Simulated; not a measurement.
**TiO2: geometry relaxation (part 1 of 2)**

The run: geometry relaxation of TiO2 (P2₁/c, 12 atoms in the cell). Method and program: DFT, PBE, plane-wave PAW, default files, scalar-relativistic, no spin polarisation.

Its volume is 1.02 times that of the source entry. It belongs to a series of runs on one base structure; here: volume scaled by 1.02, ions relaxed. Figures and captions count atoms from 1; the log counts them from 0 in places.

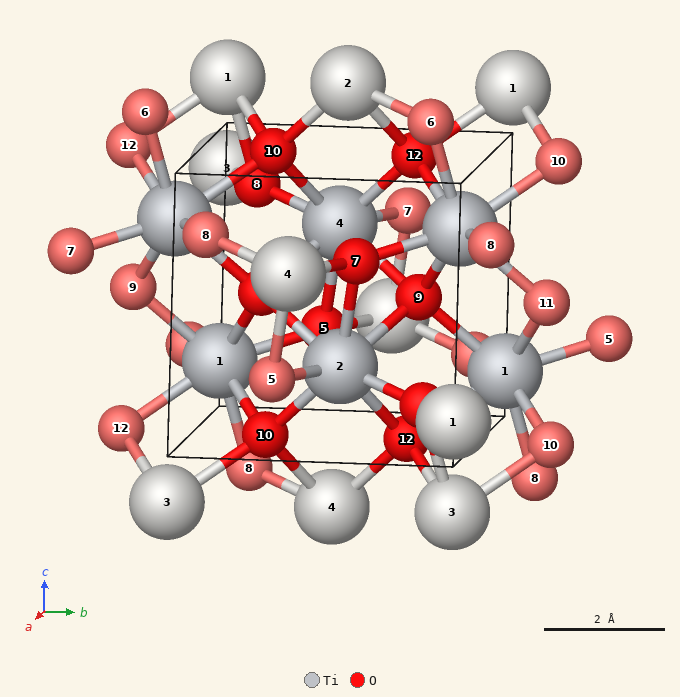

Fig. 1: The structure as given in the input (ball-and-stick view of the cell of the calculation, seen slightly off an axis; neighbours outside the cell are drawn fainter; atoms are numbered from 1 in the order of the input). Near neighbours in the crystal (not all of them lie inside the picture): Ti has 7 O at 1.88 to 2.05 Å; O has 3 Ti at 1.88 to 2.05 Å; O has 4 Ti at 1.97 to 2.04 Å.

### Input file
```yaml
crystal:
  lattice:
    - [4.6193916142, 0.0, 0.0]
    - [0.0, 4.8811135187, 0.0]
    - [-0.7128895854, 0.0, 4.7137627152]
  atoms:
    - { symbol: Ti, position: [0.2789943989, 0.046551561, 0.2112229557] }
    - { symbol: Ti, position: [0.7210056011, 0.546551561, 0.2887770443] }
    - { symbol: Ti, position: [0.7210056011, 0.953448439, 0.7887770443] }
    - { symbol: Ti, position: [0.2789943989, 0.453448439, 0.7112229557] }
    - { symbol: O, position: [0.0855917885, 0.3732413166, 0.3028118073] }
    - { symbol: O, position: [0.9144082115, 0.8732413166, 0.1971881927] }
    - { symbol: O, position: [0.9144082115, 0.6267586834, 0.6971881927] }
    - { symbol: O, position: [0.0855917885, 0.1267586834, 0.8028118073] }
    - { symbol: O, position: [0.4338385079, 0.7639177056, 0.4895583134] }
    - { symbol: O, position: [0.5661614921, 0.2639177056, 0.0104416866] }
    - { symbol: O, position: [0.5661614921, 0.2360822944, 0.5104416866] }
    - { symbol: O, position: [0.4338385079, 0.7360822944, 0.9895583134] }
kpoints:
  mp_grid: { grid: [7, 6, 7] }
scf:
  occupations: { method: fermi_dirac, width: 0.02 }
hamiltonian:
  xc: pbe
  pseudopotentials: { kind: paw }
output:
  forces: true
  stress: true
  populations: true
  efg:
    quadrupole_moments_barn: { Ti: 0.247, O: -0.02558 }
    contact_densities: true
  write_density: true
  write_potential: true
  elf: true
  volumetric_format: npy
relax:
  f_tol: 0.02
  max_steps: 60
```

Command:
```bash
dft run input.yaml --threads 4 --pin off --max-ram 8192MiB --backend cpu --events-out ev --progress --plain --runs-dir out
```

### What the program printed
```
Warning: output.stress: scf.convergence.dr2_threshold = 1e-7 eV (the SCF's general default) is looser than the 1.2e-9 eV advised for a printed stress (1e-10 eV for each atom of the cell: 12). What an SCF threshold leaves in a stress goes as its square root, and in the free energy as the threshold itself, and one threshold admits the most on a small cell: of the crystals measured, under no hybrid functional and no lock of the moments, on runs that ended without the residual-converged pass, on stresses that held no estimate of that error, the worst erred by over 100 MPa in a component at 1e-7 eV an atom and by under 5 at 1e-10. Every solve of this run answers to scf.convergence.dr2_threshold, and the tensor of one is reported: a single SCF on the reported geometry and on this run's grids (its basis.xc_grid and basis.ecutrho_ratio typed), with scf.convergence.dr2_threshold at 1.2e-9 eV or tighter, prints it and tightens no other solve. Else set scf.convergence.dr2_threshold to 1.2e-9 eV or tighter. The threshold is an SCF's pass mark: one that does not reach it within its budget of iterations ends unconverged, or closes short of it on a stop that the run arms, and scf.convergence.dr2_threshold's page says what that costs each kind of run
Engine: dft, x86_64-unknown-linux-gnu
Pseudopotentials: kind: paw
Pseudopotential: Ti, paw, valence charge 12, recommended cutoff 420 eV (normal), Ti.paw
Pseudopotential: O, paw, valence charge 6, recommended cutoff 420 eV (normal), O.paw
Functional definition: PBE
  parameter kappa = 0.804
  parameter beta = 0.06672455060314922
  exchange = pbe_x(kappa = kappa, mu = beta*pi^2/3)
  correlation = pbe_c(beta = beta)
Crystal: 12 atoms, lattice volume = 106.285 Å³
Basis set: ecut = 420 eV, 2081 PW (Γ), exchange–correlation on 64×72×64 points (8 copies of the dense FFT grid, shifted against one another)
Bands: 60, of which v1, the nominal top of the filled ones, is band 48 counted from 1 (47 counted from 0)
Symmetry: 4 space group operations
Space group: P21/c (ITA 14), of the structure as read, at distance tolerance 4.7e-5 Å
k-points: 100 of 294
Non-local potential: Ti, projectors of the file, l = 0: 3, l = 1: 2, l = 2: 3, l = 3: 1
Non-local potential: O, projectors of the file, l = 0: 2, l = 1: 2, l = 2: 1
PAW form: soft (Blöchl's): semilocal exchange-correlation on the pseudo side does not see the compensation charge
PAW one-centre angular grid: Ti, 590 points (default); XC on 64 Gauss nodes
PAW one-centre angular grid: O, 110 points (default); XC on 64 Gauss nodes
Initial density: superposition of atomic densities (neutral atoms: chi_scale 0, normalization atom), corrected by the library's trained network
Initial wavefunctions: pseudopotential atomic-orbital guess
Functional: x = pbe(κ = 0.804, μ = 0.2195149727645171), c = pbe(β = 0.06672455060314922)
SCF iter   1: F=—  HF=-14553.354789 eV  |F-HF|=—  |Δ(HF+E_count)|=         —  Δρ=7.64e-3  dr2=4.31e-2  ethr=1.77e-3  ⟨swp⟩=5.5  Hψ=22591  notcnv=0  defer=1
preconditioner: auto → Resta (q_TF=auto, 2.682 Å⁻¹)  ε∞=4.8  [insulator: Δε(μ)=2.317 eV  Ē_g=17.350 eV  σ=0.020 eV  W_gap=1.00  n_scr=30 (ndim 8)  ℏωp=33.8 eV  f_vac=0.000  D(μ)=0.00/eV (n_scr^D=0)  ε∞_Penn≈4.8]
SCF iter   2: F=—  HF=-14553.353032 eV  |F-HF|=—  |Δ(HF+E_count)|=   1.76e-3  Δρ=3.21e-3  dr2=5.26e-3  ethr=4.49e-5  ⟨swp⟩=2.0  Hψ=7475  notcnv=0  defer=625
SCF iter   3: F=—  HF=-14553.354817 eV  |F-HF|=—  |Δ(HF+E_count)|=   1.78e-3  Δρ=8.04e-4  dr2=2.91e-4  ethr=5.48e-6  ⟨swp⟩=2.0  Hψ=8347  notcnv=0  defer=625
SCF iter   4: F=—  HF=-14553.355016 eV  |F-HF|=—  |Δ(HF+E_count)|=   2.00e-4  Δρ=1.02e-4  dr2=1.17e-5  ethr=3.03e-7  ⟨swp⟩=2.0  Hψ=8532  notcnv=0  defer=625
iter 5 did not close the SCF: its close was put off for the readings that it lacked (scf_convergence_deferred on its scf_iter line)
SCF iter   5: F=-14553.355018 eV  HF=-14553.355020 eV  |F-HF|=1.34e-6  |Δ(HF+E_count)|=   3.30e-6  Δρ=5.29e-5  dr2=2.14e-6  ethr=1.22e-8  ⟨swp⟩=2.7  Hψ=9716  notcnv=0  defer=625
SCF iter   6: F=-14553.355019 eV  HF=-14553.355019 eV  |F-HF|=2.27e-8  |Δ(HF+E_count)|=   3.00e-7  Δρ=1.02e-5  dr2=1.05e-7  ethr=2.23e-9  ⟨swp⟩=7.0  Hψ=38861  notcnv=0
SCF 1 converged in 6 iterations: F = -14553.355019 eV  dr2 = 1.05e-7
  greatest PAW one-centre occupation: 0.999 electrons in one spin orbital (limit 2), on the Ti atom at site 3 (counted from 0), in its partial waves of l = 0
relax step   1: F+E_penalty+E_count = -14553.35501926 eV  Δ(F+E_penalty+E_count) = +0.000e0 eV  max|allowed force component| = 8.797e-2 eV/Å  Δτ_max = 0.0000 Å  (6 SCF iters, dr2 threshold 1.00e-5 eV, accepted)
Initial density: handed on by an earlier stage of this run
Initial wavefunctions: those handed on with the density
iter 1 solved again at ethr=7.10e-7 eV; its pass at ethr=3.10e-3 eV (dr2=6.81e-4 eV) is discarded
SCF iter   1: F=—  HF=-14553.359888 eV  |F-HF|=—  |Δ(HF+E_count)|=         —  Δρ=1.06e-3  dr2=7.18e-4  ethr=7.10e-7  ⟨swp⟩=2.0  Hψ=16807  notcnv=0  defer=615
preconditioner: auto → Resta (q_TF=auto, 2.682 Å⁻¹)  ε∞=4.8  [insulator: Δε(μ)=2.386 eV  Ē_g=17.396 eV  σ=0.020 eV  W_gap=1.00  n_scr=30 (ndim 8)  ℏωp=33.8 eV  f_vac=0.000  D(μ)=0.00/eV (n_scr^D=0)  ε∞_Penn≈4.8]
SCF iter   2: F=—  HF=-14553.359791 eV  |F-HF|=—  |Δ(HF+E_count)|=   9.64e-5  Δρ=5.54e-4  dr2=2.04e-4  ethr=7.10e-7  ⟨swp⟩=2.6  Hψ=8255  notcnv=0  defer=615
SCF iter   3: F=—  HF=-14553.359818 eV  |F-HF|=—  |Δ(HF+E_count)|=   2.68e-5  Δρ=1.08e-4  dr2=9.61e-6  ethr=2.13e-7  ⟨swp⟩=2.0  Hψ=8009  notcnv=0  defer=615
iter 4 did not close the SCF: its close was put off for the readings that it lacked (scf_convergence_deferred on its scf_iter line)
SCF iter   4: F=-14553.359819 eV  HF=-14553.359819 eV  |F-HF|=2.41e-7  |Δ(HF+E_count)|=   7.78e-7  Δρ=2.28e-5  dr2=3.58e-7  ethr=1.00e-8  ⟨swp⟩=2.0  Hψ=8075  notcnv=0  defer=615
iter 5 did not close the SCF: its close was put off for the readings that it lacked (scf_convergence_deferred on its scf_iter line)
SCF iter   5: F=-14553.359819 eV  HF=-14553.359819 eV  |F-HF|=6.23e-9  |Δ(HF+E_count)|=   2.86e-7  Δρ=6.11e-6  dr2=3.05e-8  ethr=3.73e-10  ⟨swp⟩=2.0  Hψ=8480  notcnv=0  defer=615
SCF iter   6: F=-14553.359819 eV  HF=-14553.359819 eV  |F-HF|=1.43e-9  |Δ(HF+E_count)|=   1.77e-8  Δρ=2.42e-6  dr2=5.06e-9  ethr=3.18e-11  ⟨swp⟩=6.0  Hψ=33686  notcnv=0
SCF 2 converged in 6 iterations: F = -14553.359819 eV  dr2 = 5.06e-9
relax step   2: F+E_penalty+E_count = -14553.35981923 eV  Δ(F+E_penalty+E_count) = -4.800e-3 eV  max|allowed force component| = 5.578e-2 eV/Å  Δτ_max = 0.0113 Å  (6 SCF iters, dr2 threshold 4.84e-7 eV, accepted)
SCF iter   1: F=—  HF=-14553.362498 eV  |F-HF|=—  |Δ(HF+E_count)|=         —  Δρ=1.18e-3  dr2=1.01e-3  ethr=9.11e-6  ⟨swp⟩=2.0  Hψ=11501  notcnv=0  defer=609
preconditioner: auto → Resta (q_TF=auto, 2.682 Å⁻¹)  ε∞=4.8  [insulator: Δε(μ)=2.384 eV  Ē_g=17.406 eV  σ=0.020 eV  W_gap=1.00  n_scr=30 (ndim 8)  ℏωp=33.8 eV  f_vac=0.000  D(μ)=0.00/eV (n_scr^D=0)  ε∞_Penn≈4.8]
SCF iter   2: F=—  HF=-14553.362336 eV  |F-HF|=—  |Δ(HF+E_count)|=   1.62e-4  Δρ=6.37e-4  dr2=3.14e-4  ethr=1.05e-6  ⟨swp⟩=1.0  Hψ=6904  notcnv=0  defer=609
SCF iter   3: F=—  HF=-14553.362286 eV  |F-HF|=—  |Δ(HF+E_count)|=   5.01e-5  Δρ=1.34e-4  dr2=1.28e-5  ethr=3.27e-7  ⟨swp⟩=2.0  Hψ=8104  notcnv=0  defer=609
SCF iter   4: F=—  HF=-14553.362343 eV  |F-HF|=—  |Δ(HF+E_count)|=   5.76e-5  Δρ=3.29e-5  dr2=8.69e-7  ethr=1.33e-8  ⟨swp⟩=2.0  Hψ=7920  notcnv=0  defer=609
iter 5 did not close the SCF: its close was put off for the readings that it lacked (scf_convergence_deferred on its scf_iter line)
SCF iter   5: F=-14553.362344 eV  HF=-14553.362344 eV  |F-HF|=1.02e-8  |Δ(HF+E_count)|=   5.07e-7  Δρ=9.61e-6  dr2=7.11e-8  ethr=9.05e-10  ⟨swp⟩=2.0  Hψ=8144  notcnv=0  defer=609
SCF iter   6: F=-14553.362344 eV  HF=-14553.362344 eV  |F-HF|=5.15e-10  |Δ(HF+E_count)|=   3.27e-8  Δρ=3.44e-6  dr2=1.12e-8  ethr=7.41e-11  ⟨swp⟩=6.0  Hψ=35855  notcnv=0
SCF 3 converged in 6 iterations: F = -14553.362344 eV  dr2 = 1.12e-8
  greatest PAW one-centre occupation: 0.999 electrons in one spin orbital (limit 2), on the Ti atom at site 2 (counted from 0), in its partial waves of l = 0
relax step   3: F+E_penalty+E_count = -14553.36234378 eV  Δ(F+E_penalty+E_count) = -2.525e-3 eV  max|allowed force component| = 3.672e-2 eV/Å  Δτ_max = 0.0134 Å  (6 SCF iters, accepted)
SCF iter   1: F=—  HF=-14553.363457 eV  |F-HF|=—  |Δ(HF+E_count)|=         —  Δρ=1.13e-3  dr2=1.07e-3  ethr=5.40e-6  ⟨swp⟩=3.1  Hψ=15083  notcnv=0  defer=605
preconditioner: auto → Resta (q_TF=auto, 2.682 Å⁻¹)  ε∞=4.8  [insulator: Δε(μ)=2.349 eV  Ē_g=17.411 eV  σ=0.020 eV  W_gap=1.00  n_scr=30 (ndim 8)  ℏωp=33.8 eV  f_vac=0.000  D(μ)=0.00/eV (n_scr^D=0)  ε∞_Penn≈4.8]
SCF iter   2: F=—  HF=-14553.363250 eV  |F-HF|=—  |Δ(HF+E_count)|=   2.08e-4  Δρ=6.13e-4  dr2=3.10e-4  ethr=1.11e-6  ⟨swp⟩=1.0  Hψ=6900  notcnv=0  defer=605
SCF iter   3: F=—  HF=-14553.363231 eV  |F-HF|=—  |Δ(HF+E_count)|=   1.85e-5  Δρ=9.15e-5  dr2=5.41e-6  ethr=3.23e-7  ⟨swp⟩=2.0  Hψ=8253  notcnv=0  defer=605
SCF iter   4: F=—  HF=-14553.363232 eV  |F-HF|=—  |Δ(HF+E_count)|=   7.04e-7  Δρ=2.76e-5  dr2=5.44e-7  ethr=5.64e-9  ⟨swp⟩=2.0  Hψ=7930  notcnv=0  defer=605
iter 5 did not close the SCF: its close was put off for the readings that it lacked (scf_convergence_deferred on its scf_iter line)
SCF iter   5: F=-14553.363232 eV  HF=-14553.363232 eV  |F-HF|=8.99e-9  |Δ(HF+E_count)|=   2.21e-7  Δρ=5.63e-6  dr2=3.01e-8  ethr=5.67e-10  ⟨swp⟩=2.0  Hψ=8020  notcnv=0  defer=605
SCF iter   6: F=-14553.363232 eV  HF=-14553.363232 eV  |F-HF|=3.82e-11  |Δ(HF+E_count)|=   1.73e-8  Δρ=2.04e-6  dr2=3.47e-9  ethr=3.13e-11  ⟨swp⟩=6.0  Hψ=34799  notcnv=0
SCF 4 converged in 6 iterations: F = -14553.363232 eV  dr2 = 3.47e-9
relax step   4: F+E_penalty+E_count = -14553.36323239 eV  Δ(F+E_penalty+E_count) = -8.886e-4 eV  max|allowed force component| = 2.355e-2 eV/Å  Δτ_max = 0.0083 Å  (6 SCF iters, dr2 threshold 5.42e-7 eV, accepted)
SCF iter   1: F=—  HF=-14553.363249 eV  |F-HF|=—  |Δ(HF+E_count)|=         —  Δρ=2.45e-4  dr2=4.14e-5  ethr=3.47e-7  ⟨swp⟩=2.0  Hψ=10923  notcnv=0  defer=606
preconditioner: auto → Resta (q_TF=auto, 2.682 Å⁻¹)  ε∞=4.8  [insulator: Δε(μ)=2.346 eV  Ē_g=17.412 eV  σ=0.020 eV  W_gap=1.00  n_scr=30 (ndim 8)  ℏωp=33.8 eV  f_vac=0.000  D(μ)=0.00/eV (n_scr^D=0)  ε∞_Penn≈4.8]
SCF iter   2: F=—  HF=-14553.363282 eV  |F-HF|=—  |Δ(HF+E_count)|=   3.36e-5  Δρ=1.15e-4  dr2=9.08e-6  ethr=4.32e-8  ⟨swp⟩=2.0  Hψ=9649  notcnv=0  defer=607
SCF iter   3: F=—  HF=-14553.363281 eV  |F-HF|=—  |Δ(HF+E_count)|=   1.66e-6  Δρ=2.83e-5  dr2=5.20e-7  ethr=9.45e-9  ⟨swp⟩=2.0  Hψ=8123  notcnv=0  defer=607
iter 4 did not close the SCF: its close was put off for the readings that it lacked (scf_convergence_deferred on its scf_iter line)
SCF iter   4: F=-14553.363281 eV  HF=-14553.363281 eV  |F-HF|=1.05e-8  |Δ(HF+E_count)|=   3.97e-8  Δρ=5.86e-6  dr2=2.22e-8  ethr=5.41e-10  ⟨swp⟩=2.0  Hψ=7551  notcnv=0  defer=607
iter 5 did not close the SCF: its close was put off for the readings that it lacked (scf_convergence_deferred on its scf_iter line)
SCF iter   5: F=-14553.363281 eV  HF=-14553.363281 eV  |F-HF|=4.55e-10  |Δ(HF+E_count)|=   1.37e-8  Δρ=1.04e-6  dr2=9.81e-10  ethr=2.31e-11  ⟨swp⟩=2.0  Hψ=8169  notcnv=0  defer=607
SCF iter   6: F=-14553.363281 eV  HF=-14553.363281 eV  |F-HF|=9.09e-12  |Δ(HF+E_count)|=  7.00e-10  Δρ=3.83e-7  dr2=1.35e-10  ethr=1.02e-12  ⟨swp⟩=4.8  Hψ=29805  notcnv=0
SCF 5 converged in 6 iterations: F = -14553.363281 eV  dr2 = 1.35e-10
relax step   5: F+E_penalty+E_count = -14553.36328061 eV  Δ(F+E_penalty+E_count) = -4.822e-5 eV  max|allowed force component| = 5.749e-3 eV/Å  Δτ_max = 0.0012 Å  (6 SCF iters, accepted)
```

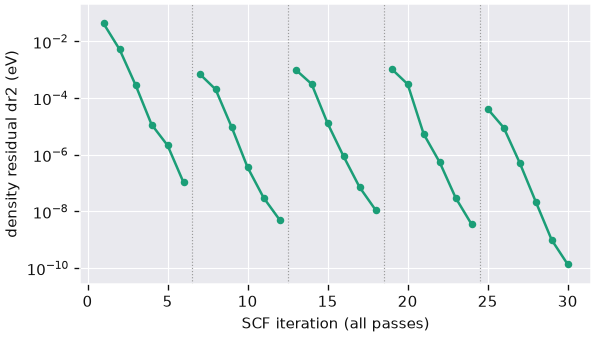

Fig. 2: Convergence of the self-consistent field: density residual dr2 against the SCF iteration. The dotted lines part the SCF passes of the relaxation: geometry steps, rejected trials and re-solves on a re-selected basis. The 5 passes take 6 iterations each, 30 in all.

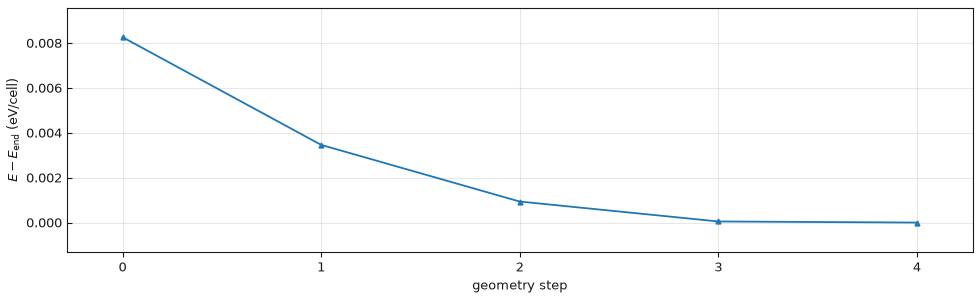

Fig. 3: Progress of the relaxation, step by step (the first geometry is step 0 here and step 1 in the log).

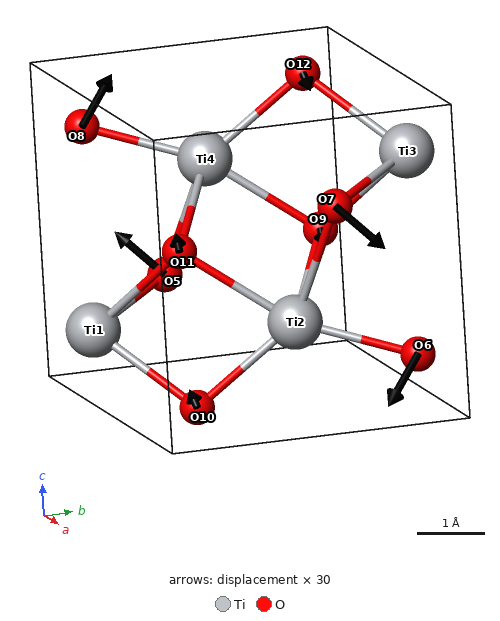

Fig. 4: The starting structure with the displacements as black arrows, magnified 30 times (ball-and-stick view of the cell of the calculation, seen slightly off an axis). The largest moves, 0.033 Å, are those of O5, O6, O7 and O8. Largest moves by element: O 0.033 Å, Ti 0.003 Å. The cell stays as it was. Distances before and after: Ti1–O8 2.055 → 2.042 Å, Ti1–O10 2.045 → 2.034 Å, Ti1–O5 1.910 → 1.901 Å, Ti1–O12 2.037 → 2.046 Å. The space group stays P2_1/c (No. 14). Over 4 geometry steps the energy falls by 8.3 meV per cell of the calculation. Largest force component: 0.088 eV/Å at the start, 0.0057 eV/Å at the end. (Atoms are counted from 1 in the order of the input.)

```
NSCF: frozen V_eff on 100 k-points
the band table was solved once a step of the walk had ended and its energy, with any forces and stress, was formed, with the checks that follow a solve (26810 applications of the Hamiltonian). They found nothing against the state; the energy, forces and stress were not computed again (output.eigenvalues in the input reference)
SCF converged after 6 iterations
Free energy (F): -14553.363281 eV
Harris-Foulkes:  -14553.363281 eV  (|F-HF|=9.09e-12)
Internal energy: -14553.363281 eV  (E = F + TS)
E sigma→0 (E₀):  -14553.363281 eV
Fermi energy:    12.897431 eV
--- Per-component energies (eV) ---
  E_band       = -523.464002
  E_kinetic    = 2518.850401
  E_local      = -5234.386821  (includes V_loc(G=0)·N_el)
  E_nonlocal   = 396.258957
  E_hartree    = 2005.092049
  E_xc         = -992.430684
  E_vxc        = -1257.909184  (∫ρ·V_xc dr)
  E_paw        = -5447.630065  (= ΣΔE_a)
  E_vpaw       = -956.481624  (= ΣTr[D̂ρ^β])
  E_aug_tail   = 0.020571  (compensation charges beyond the density's cutoff)
  E_ewald      = -7799.137687
  E_smearing   = -0.000000  (= −TS)
  E_closure    = -0.000000  (closes the sum)
  Σ components = -14553.363281   (vs F -14553.363281, Δ=0.00e0)
--- Forces (eV/Å), atoms counted from 1 ---
  atom   1  Ti     0.00574870    -0.00224373     0.00381927
  atom   2  Ti    -0.00574870    -0.00224373    -0.00381927
  atom   3  Ti    -0.00574870     0.00224373    -0.00381927
  atom   4  Ti     0.00574870     0.00224373     0.00381927
  atom   5  O     -0.00314033     0.00180438    -0.00103367
  atom   6  O      0.00314033     0.00180438     0.00103367
  atom   7  O      0.00314033    -0.00180438     0.00103367
  atom   8  O     -0.00314033    -0.00180438    -0.00103367
  atom   9  O      0.00161943     0.00050692    -0.00160279
  atom  10  O     -0.00161943     0.00050692     0.00160279
  atom  11  O     -0.00161943    -0.00050692     0.00160279
  atom  12  O      0.00161943    -0.00050692    -0.00160279
  max |Σ_I F_I| component: 6.94e-18 eV/Å
--- Stress (GPa, compression-positive) ---
       22.596378       0.000000       0.051053
        0.000000      21.213994       0.000000
        0.051053       0.000000      23.013761
  P = ⅓ Tr σ = 22.2747 GPa (222.747 kbar)
```

The run behind this (12 atoms in its input) took 13 s of wall time on 4 threads of AMD EPYC 9R45 (Zen 5), with a peak memory of 0.93 GiB. The host was shared, and the program was a development build.
